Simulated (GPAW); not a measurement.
## CdTe: what the settings do to the optical spectrum

Settings are changed, step by step, from a base run on CdTe. The cell comes from an older database entry, whose edges can differ from later determinations, mostly by under a per cent.

Program: GPAW 26.7.0. Level of theory: DFT, PBE, plane-wave PAW (GPAW data sets), scalar-relativistic, RPA, optical limit. Results are calculated unless marked as measured.

The database entry behind the starting cell differs from later determinations by our own check (an axis about 1.1 % short against later determinations), so it need not match the best structure at ambient conditions.

**1. Starting point**

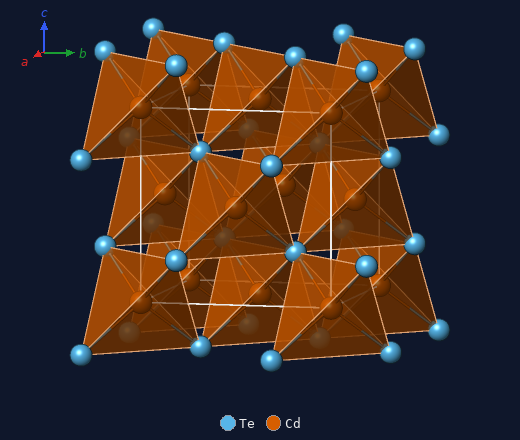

The cell as given, slightly off an axis (tellurium blue, cadmium orange). This picture shows the conventional cell, with its axes. Some periodic images of atoms are drawn too.

Coordinates:

```cif
data_structure
_symmetry_space_group_name_H-M 'F-43m'
_symmetry_Int_Tables_number 216
_cell_length_a 6.4100
_cell_length_b 6.4100
_cell_length_c 6.4100
_cell_angle_alpha 90.000
_cell_angle_beta 90.000
_cell_angle_gamma 90.000
_cell_volume 263.37
loop_
_atom_site_label
_atom_site_type_symbol
_atom_site_symmetry_multiplicity
_atom_site_Wyckoff_symbol
_atom_site_fract_x
_atom_site_fract_y
_atom_site_fract_z
_atom_site_occupancy
Te1 Te 4 c 0.25000 0.25000 0.25000 1
Cd1 Cd 4 a 0.00000 0.00000 0.00000 1
```

**2. Bands for the response**

The response needs many more empty bands than the density does.

This step: DFT, PBE, plane-wave PAW (GPAW data sets), scalar-relativistic, bands at fixed density (GPAW 26.7.0).

File nscf.py:

```python
from ase.dft.bandgap import bandgap
from gpaw import GPAW, FermiDirac

calc = GPAW('gs.gpw').fixed_density(kpts={'size': (11, 11, 11), 'gamma': True}, nbands=52, convergence={'bands': 46},
                                    occupations=FermiDirac(0.001), txt='nscf.txt')
print('gap (eV)', bandgap(calc, output=None)[0])
print('direct gap (eV)', bandgap(calc, direct=True, output=None)[0])
print('top band over the Fermi level (eV)', min(calc.get_eigenvalues(kpt=k)[45] for k in range(len(calc.get_ibz_k_points()))) - calc.get_fermi_level())
calc.write('full.gpw', mode='all')
```

Command:

```bash
> OMP_NUM_THREADS=1 python nscf.py
```

Numbers of over 12 decimals in the logs are rounded to 6 here.

Log:

```text
Diagonalizing LCAO Hamiltonian
Converting LCAO to pw mode
convergence criteria:
- Maximum integral of absolute [eigenst]ate change: 4e-08 eV^2 / valence electron
maximum number of iterations: 150

SCF iterations
|iter     |      energy | eigst |  dens |
|iter:   1||             | +3.87 |       |
|iter:   2||             | +2.49 |       |
|iter:   3||             | +1.52 |       |
[...]
|iter:  13||             | -6.70 |       |
|iter:  14||             | -7.26 |       |
|iter:  15||             | -7.65c|       |
SCF steps: 15
  __  _  _
 | _ |_)|_||  |
 |__||  | ||/\| - 26.7.0

Versions:
  Python: 3.12.14
  ASE:    3.29.0
  Numpy:  2.5.5
  Scipy:  1.18.1
  Libxc:  7.0.0

Input parameters:
  mode=PW(ecut=550.0),
  convergence={'bands': 46},
  gpts=array([25, 25, 25]),
  kpts=MonkhorstPack(size=(11, 11, 11), gamma=True),
  maxiter=150,
  nbands=52,
  occupations=Occupations(name='fermi-dirac', width=0.001, fixmagmom=False),
  parallel={},
  xc=XC(name='PBE')

--- standard output ---
gap (eV) 0.871307
direct gap (eV) 0.871307
top band over the Fermi level (eV) 32.720576
```

Wall time 2.3 min (1 thread of Arm Neoverse V1, shared host); peak memory 0.26 GiB.

This step gave:

- gap on the k-mesh: 0.8713 eV
- direct gap on the mesh: 0.8713 eV

**3. Dielectric function, RPA**

Local fields let the induced charge screen the field inside the cell, which as a rule lowers ε, most along directions where the density is uneven.

This step: DFT, PBE, plane-wave PAW (GPAW data sets), scalar-relativistic, RPA, optical limit (GPAW 26.7.0).

File df.py:

```python
from gpaw.response.df import DielectricFunction

df = DielectricFunction('full.gpw', frequencies={'type': 'nonlinear', 'domega0': 0.03, 'omega2': 8},
                        ecut=70,
                        eta=0.12,
                        nbands=46,
                        txt='df.txt')
for direction in ['x']:
    df.get_dielectric_function(xc='RPA', direction=direction, filename=f'df_{direction}.csv')
```

Command:

```bash
> OMP_NUM_THREADS=1 python df.py
```

Log:

```text
Using integrator: PointIntegrator
NonLinearFrequencyDescriptor(from 0.000 to 47.253 eV, 458 points)
Nonperiodic BCs:  [False False False]
Using integrator: PointIntegrator
NonLinearFrequencyDescriptor(from 0.000 to 47.253 eV, 458 points)
Nonperiodic BCs:  [False False False]

Calculating chi0 body with:
    Ground state adapter containing:
    Number of spins: 1
    Number of kpoints: 1331
    Number of irreducible kpoints: 56
    Number of completely occupied states: 9
    Number of partially occupied states: 9

    Linear response parametrization:
    q_c: [0.0, 0.0, 0.0]
[...]
Calculating chi0 optical extensions with:
    Ground state adapter containing:
    Number of spins: 1
    Number of kpoints: 1331
    Number of irreducible kpoints: 56
    Number of completely occupied states: 9
    Number of partially occupied states: 9

    Linear response parametrization:
    Number of frequency points: 458
    Planewave cutoff: 70.0
    Number of bands: 46
    Number of planewaves: 89
    Broadening (eta): 0.12
Integrating chi0 head and wings.

Symmetries of q_c:
    Direct symmetries (Uq -> q): 24
    Indirect symmetries (TUq -> q): 24
In total 48 allowed symmetries.

56 groups of equivalent kpoints. 95.792637% reduction.

Integral kind: spectral function wings
```

The job ended after 16 s (1 thread; peak memory 0.4 GiB).

This step gave:

| Quantity | Value |
| --- | --- |
| electronic dielectric constant ε∞, mean over x, y and z (by symmetry where fewer were run) | 8.175 |

The Im ε, E ∥ x has structure finer than the step of the table below, so its rows give means over 0.5 eV, whole bins alone (the curve runs from 0 to 14.0 eV). Peaks (eV: height): 2.66: 8.06, 3.22: 8.83, 4.61: 12.6, 5.08: 10.6, 6.33: 6.66.

Sum at mesh points, not converged in k; values under the direct gap are tails of Lorentzian lines. Im ε, E ∥ x against photon energy; means over each step:

| photon energy (eV) | Im ε, E ∥ x |
| --- | --- |
| 0.5 | 0.360 |
| 1.0 | 1.27 |
| 1.5 | 1.89 |
| 2.0 | 2.49 |
| 2.5 | 5.25 |
| 3.0 | 6.56 |
| 3.5 | 6.43 |
| 4.0 | 6.90 |
| 4.5 | 10.6 |
| 5.0 | 9.71 |
| 5.5 | 5.41 |
| 6.0 | 6.09 |
| 6.5 | 5.52 |
| 7.0 | 3.71 |
| 7.5 | 3.13 |
| 8.0 | 2.32 |
| 8.5 | 1.86 |
| 9.0 | 1.52 |
| 9.5 | 1.24 |
| 10.0 | 1.26 |
| 10.5 | 0.932 |
| 11.0 | 0.932 |
| 11.5 | 0.901 |
| 12.0 | 0.783 |
| 12.5 | 0.650 |
| 13.0 | 0.704 |
| 13.5 | 0.703 |

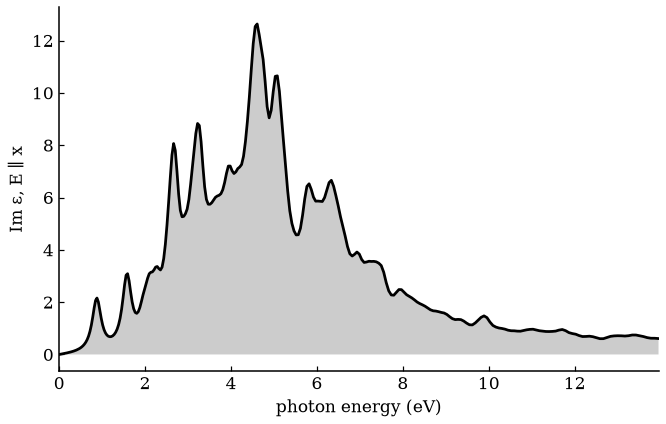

Im ε, E ∥ x against photon energy.

**4. Scissors of 2 eV**

A scissors shift moves all empty bands up rigidly, as a cheap stand-in for the quasiparticle correction.

Changes to df.py since step 3:

```diff
@@ -6,2 +6,3 @@
                         nbands=46,
+                        eshift=2,
                         txt='df.txt')
```

Command:

```bash
> OMP_NUM_THREADS=1 python df.py
```

Log:

```text
Using integrator: PointIntegrator
NonLinearFrequencyDescriptor(from 0.000 to 47.253 eV, 458 points)
Nonperiodic BCs:  [False False False]
Using integrator: PointIntegrator
NonLinearFrequencyDescriptor(from 0.000 to 47.253 eV, 458 points)
Nonperiodic BCs:  [False False False]

Calculating chi0 body with:
    Ground state adapter containing:
    Number of spins: 1
    Number of kpoints: 1331
    Number of irreducible kpoints: 56
    Number of completely occupied states: 9
    Number of partially occupied states: 9

    Linear response parametrization:
    q_c: [0.0, 0.0, 0.0]
[...]
Calculating chi0 optical extensions with:
    Ground state adapter containing:
    Number of spins: 1
    Number of kpoints: 1331
    Number of irreducible kpoints: 56
    Number of completely occupied states: 9
    Number of partially occupied states: 9

    Linear response parametrization:
    Number of frequency points: 458
    Planewave cutoff: 70.0
    Number of bands: 46
    Number of planewaves: 89
    Broadening (eta): 0.12
Integrating chi0 head and wings.

Symmetries of q_c:
    Direct symmetries (Uq -> q): 24
    Indirect symmetries (TUq -> q): 24
In total 48 allowed symmetries.

56 groups of equivalent kpoints. 95.792637% reduction.

Integral kind: spectral function wings
```

It took 16 s on 1 thread; peak memory 0.4 GiB.

This step gave:

- electronic dielectric constant ε∞, mean over x, y and z (by symmetry where fewer were run): 5.646
- main peak of Im epsilon, first axis: 6.597 eV

The Im ε has structure finer than the step of the table below, so its rows give means over 1 eV, whole bins alone (the curve runs from 0 to 14.0 eV). Peaks (eV: height): base run 2.7: 8.06, 3.2: 8.83, 4.6: 12.6, 5.1: 10.6, 6.3: 6.66; scissors of 2 eV 4.7: 8.09, 5.2: 8.88, 6.6: 12.8, 7.0: 10.8, 8.3: 6.79.

The runs together. Table of Im ε by photon energy; means over each step:

| photon energy (eV) | base run | scissors of 2 eV |
| --- | --- | --- |
| 1 | 1.09 | 0.0400 |
| 2 | 2.77 | 0.144 |
| 3 | 6.73 | 1.15 |
| 4 | 7.20 | 2.82 |
| 5 | 9.30 | 6.80 |
| 6 | 5.91 | 7.28 |
| 7 | 3.92 | 9.42 |
| 8 | 2.34 | 6.01 |
| 9 | 1.52 | 4.02 |
| 10 | 1.16 | 2.42 |
| 11 | 0.911 | 1.57 |
| 12 | 0.792 | 1.21 |
| 13 | 0.690 | 0.945 |

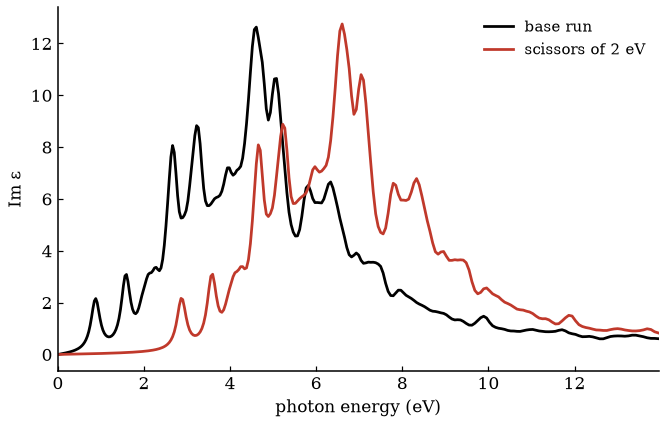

Im ε, plotted against photon energy.

ε∞ goes from 8.17 to 5.65, at about the same cost with the bands' step included (this step alone took 16 s, against 16 s).

**5. Scissors of 3 eV**

The gap is opened by hand; the transitions move up and the static response falls.

Changes to df.py since step 4:

```diff
@@ -6,3 +6,3 @@
                         nbands=46,
-                        eshift=2,
+                        eshift=3,
                         txt='df.txt')
```

Command:

```bash
> OMP_NUM_THREADS=1 python df.py
```

Log:

```text
Using integrator: PointIntegrator
NonLinearFrequencyDescriptor(from 0.000 to 47.253 eV, 458 points)
Nonperiodic BCs:  [False False False]
Using integrator: PointIntegrator
NonLinearFrequencyDescriptor(from 0.000 to 47.253 eV, 458 points)
Nonperiodic BCs:  [False False False]

Calculating chi0 body with:
    Ground state adapter containing:
    Number of spins: 1
    Number of kpoints: 1331
    Number of irreducible kpoints: 56
    Number of completely occupied states: 9
    Number of partially occupied states: 9

    Linear response parametrization:
    q_c: [0.0, 0.0, 0.0]
[...]
Calculating chi0 optical extensions with:
    Ground state adapter containing:
    Number of spins: 1
    Number of kpoints: 1331
    Number of irreducible kpoints: 56
    Number of completely occupied states: 9
    Number of partially occupied states: 9

    Linear response parametrization:
    Number of frequency points: 458
    Planewave cutoff: 70.0
    Number of bands: 46
    Number of planewaves: 89
    Broadening (eta): 0.12
Integrating chi0 head and wings.

Symmetries of q_c:
    Direct symmetries (Uq -> q): 24
    Indirect symmetries (TUq -> q): 24
In total 48 allowed symmetries.

56 groups of equivalent kpoints. 95.792637% reduction.

Integral kind: spectral function wings
```

Wall time 16 s (1 thread); peak memory 0.4 GiB.

This step gave:

* electronic dielectric constant ε∞, mean over x, y and z (by symmetry where fewer were run): 5.018
* main peak of Im epsilon, first axis: 7.601 eV

The Im ε has structure finer than the step of the table below, so its rows give means over 1 eV, whole bins alone (the curve runs from 0 to 14.0 eV). Peaks (eV: height): base run 2.7: 8.06, 3.2: 8.83, 4.6: 12.6, 5.1: 10.6, 6.3: 6.66; scissors of 3 eV 5.7: 8.09, 6.2: 8.92, 7.6: 12.8, 9.3: 6.78.

The runs together. Table of Im ε by photon energy; means over each step:

| photon energy (eV) | base run | scissors of 3 eV |
| --- | --- | --- |
| 1 | 1.09 | 0.0215 |
| 2 | 2.77 | 0.0535 |
| 3 | 6.73 | 0.153 |
| 4 | 7.20 | 1.15 |
| 5 | 9.30 | 2.83 |
| 6 | 5.91 | 6.81 |
| 7 | 3.92 | 7.29 |
| 8 | 2.34 | 9.46 |
| 9 | 1.52 | 6.04 |
| 10 | 1.16 | 4.06 |
| 11 | 0.911 | 2.45 |
| 12 | 0.792 | 1.59 |
| 13 | 0.690 | 1.22 |

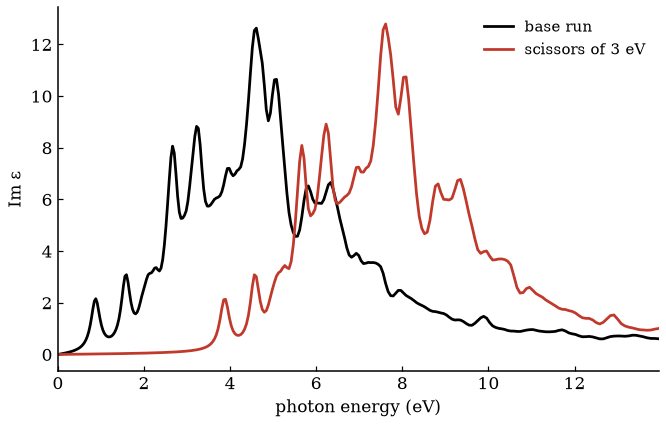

Im ε, plotted against photon energy.

ε∞ goes from 8.17 to 5.02, at about the same cost with the bands' step included (this step alone took 16 s, against 16 s).

**6. ALDA kernel**

The adiabatic LDA kernel adds short-range exchange and correlation to the response; in crystals it binds no excitons.

This step: DFT, PBE, plane-wave PAW (GPAW data sets), scalar-relativistic, linear-response TDDFT with the ALDA kernel, optical limit (GPAW 26.7.0).

File df.py:

```python
from gpaw.response.df import DielectricFunction

df = DielectricFunction('full.gpw', frequencies={'type': 'nonlinear', 'domega0': 0.03, 'omega2': 8},
                        ecut=70,
                        eta=0.12,
                        nbands=46,
                        txt='df.txt')
for direction in ['x']:
    df.get_dielectric_function(xc='ALDA', direction=direction, filename=f'df_{direction}.csv')
```

Command:

```bash
> OMP_NUM_THREADS=1 python df.py
```

Log:

```text
Using integrator: PointIntegrator
NonLinearFrequencyDescriptor(from 0.000 to 47.253 eV, 458 points)
Nonperiodic BCs:  [False False False]
Using integrator: PointIntegrator
NonLinearFrequencyDescriptor(from 0.000 to 47.253 eV, 458 points)
Nonperiodic BCs:  [False False False]

Calculating chi0 body with:
    Ground state adapter containing:
    Number of spins: 1
    Number of kpoints: 1331
    Number of irreducible kpoints: 56
    Number of completely occupied states: 9
    Number of partially occupied states: 9

    Linear response parametrization:
    q_c: [0.0, 0.0, 0.0]
[...]
Calculating chi0 optical extensions with:
    Ground state adapter containing:
    Number of spins: 1
    Number of kpoints: 1331
    Number of irreducible kpoints: 56
    Number of completely occupied states: 9
    Number of partially occupied states: 9

    Linear response parametrization:
    Number of frequency points: 458
    Planewave cutoff: 70.0
    Number of bands: 46
    Number of planewaves: 89
    Broadening (eta): 0.12
Integrating chi0 head and wings.

Symmetries of q_c:
    Direct symmetries (Uq -> q): 24
    Indirect symmetries (TUq -> q): 24
In total 48 allowed symmetries.

56 groups of equivalent kpoints. 95.792637% reduction.

Integral kind: spectral function wings
```

Wall time 21 s (1 thread); peak memory 1 GiB.

This step gave:

- electronic dielectric constant ε∞, mean over x, y and z (by symmetry where fewer were run): 8.571

The Im ε has structure finer than the step of the table below, so its rows give means over 1 eV, whole bins alone (the curve runs from 0 to 14.0 eV). Peaks (eV: height): base run 2.7: 8.06, 3.2: 8.83, 4.6: 12.6, 5.1: 10.6, 6.3: 6.66; ALDA kernel 2.7: 8.76, 3.2: 9.66, 4.6: 13.8, 5.8: 6.80.

The runs together. Table of Im ε by photon energy; means over each step:

| photon energy (eV) | base run | ALDA kernel |
| --- | --- | --- |
| 1 | 1.09 | 1.13 |
| 2 | 2.77 | 2.97 |
| 3 | 6.73 | 7.34 |
| 4 | 7.20 | 8.00 |
| 5 | 9.30 | 9.60 |
| 6 | 5.91 | 6.12 |
| 7 | 3.92 | 3.89 |
| 8 | 2.34 | 2.28 |
| 9 | 1.52 | 1.51 |
| 10 | 1.16 | 1.15 |
| 11 | 0.911 | 0.934 |
| 12 | 0.792 | 0.766 |
| 13 | 0.690 | 0.698 |

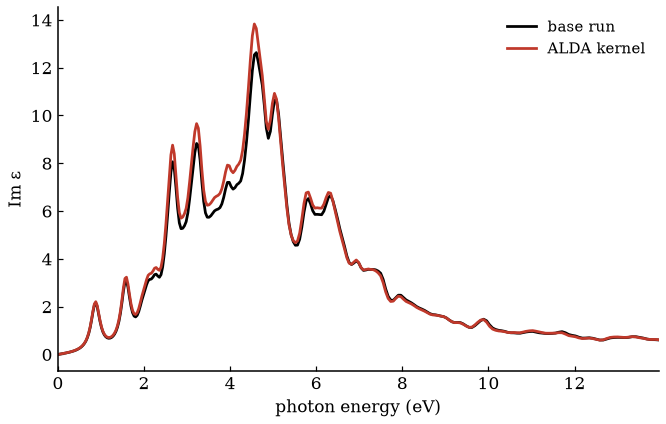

Im ε, plotted against photon energy.

ε∞ goes from 8.17 to 8.57, at about the same cost with the bands' step included (this step alone took 21 s, against 16 s).

**7. ALDA kernel with scissors of 0.5 eV**

ALDA on top of RPA lets exchange and correlation respond too.

Changes to df.py since step 6:

```diff
@@ -6,2 +6,3 @@
                         nbands=46,
+                        eshift=0.5,
                         txt='df.txt')
```

Command:

```bash
> OMP_NUM_THREADS=1 python df.py
```

Log:

```text
Using integrator: PointIntegrator
NonLinearFrequencyDescriptor(from 0.000 to 47.253 eV, 458 points)
Nonperiodic BCs:  [False False False]
Using integrator: PointIntegrator
NonLinearFrequencyDescriptor(from 0.000 to 47.253 eV, 458 points)
Nonperiodic BCs:  [False False False]

Calculating chi0 body with:
    Ground state adapter containing:
    Number of spins: 1
    Number of kpoints: 1331
    Number of irreducible kpoints: 56
    Number of completely occupied states: 9
    Number of partially occupied states: 9

    Linear response parametrization:
    q_c: [0.0, 0.0, 0.0]
[...]
Calculating chi0 optical extensions with:
    Ground state adapter containing:
    Number of spins: 1
    Number of kpoints: 1331
    Number of irreducible kpoints: 56
    Number of completely occupied states: 9
    Number of partially occupied states: 9

    Linear response parametrization:
    Number of frequency points: 458
    Planewave cutoff: 70.0
    Number of bands: 46
    Number of planewaves: 89
    Broadening (eta): 0.12
Integrating chi0 head and wings.

Symmetries of q_c:
    Direct symmetries (Uq -> q): 24
    Indirect symmetries (TUq -> q): 24
In total 48 allowed symmetries.

56 groups of equivalent kpoints. 95.792637% reduction.

Integral kind: spectral function wings
```

It took 20 s on 1 thread; peak memory 1 GiB.

Numbers from this step:

| Quantity | Value |
| --- | --- |
| electronic dielectric constant ε∞, mean over x, y and z (by symmetry where fewer were run) | 7.560 |
| main peak of Im epsilon, first axis | 5.074 eV |

The Im ε has structure finer than the step of the table below, so its rows give means over 0.5 eV, whole bins alone (the curve runs from 0 to 14.0 eV). Peaks (eV: height): base run 2.66: 8.06, 3.22: 8.83, 4.61: 12.6, 5.08: 10.6, 6.33: 6.66; ALDA kernel with scissors of 0.5 eV 3.18: 8.72, 3.72: 9.67, 5.08: 13.9, 6.28: 6.85.

The runs together. The Im ε by photon energy; means over each step:

| photon energy (eV) | base run | ALDA kernel with scissors of 0.5 eV |
| --- | --- | --- |
| 0.5 | 0.360 | 0.0832 |
| 1.0 | 1.27 | 0.416 |
| 1.5 | 1.89 | 1.33 |
| 2.0 | 2.49 | 2.00 |
| 2.5 | 5.25 | 2.68 |
| 3.0 | 6.56 | 5.74 |
| 3.5 | 6.43 | 7.20 |
| 4.0 | 6.90 | 6.98 |
| 4.5 | 10.6 | 7.63 |
| 5.0 | 9.71 | 11.7 |
| 5.5 | 5.41 | 9.90 |
| 6.0 | 6.09 | 5.53 |
| 6.5 | 5.52 | 6.38 |
| 7.0 | 3.71 | 5.52 |
| 7.5 | 3.13 | 3.75 |
| 8.0 | 2.32 | 3.07 |
| 8.5 | 1.86 | 2.29 |
| 9.0 | 1.52 | 1.84 |
| 9.5 | 1.24 | 1.52 |
| 10.0 | 1.26 | 1.25 |
| 10.5 | 0.932 | 1.24 |
| 11.0 | 0.932 | 0.939 |
| 11.5 | 0.901 | 0.970 |
| 12.0 | 0.783 | 0.906 |
| 12.5 | 0.650 | 0.753 |
| 13.0 | 0.704 | 0.651 |
| 13.5 | 0.703 | 0.723 |

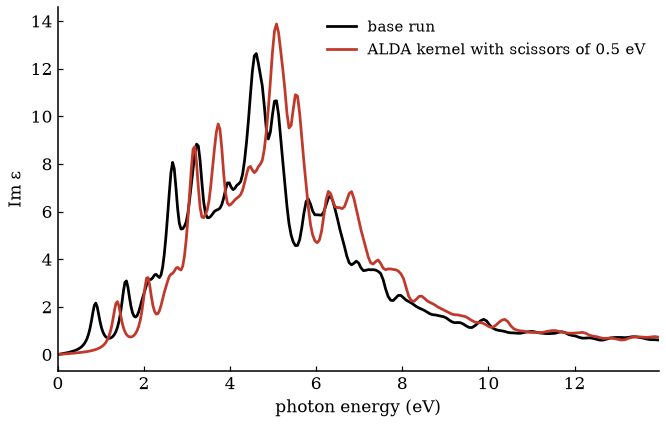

Im ε against photon energy.

ε∞ goes from 8.17 to 7.56, at about the same cost with the bands' step included (this step alone took 20 s, against 16 s). Kernel and scissors change together here, so their effects are mixed.

(Part 1 of 2 ends here.)

[Machine, clock and banner lines and Python warnings are left out of the logs.]

[Logs are printed without paths, hosts, clocks, repeated set-up lines and the standing remarks that a program may print on its own settings, such as how far it seeks lower states.]

[Hosts, paths, dates, database ids (printed as entryN), source tags and the programs' standing remarks are cut or masked in the printed files.]
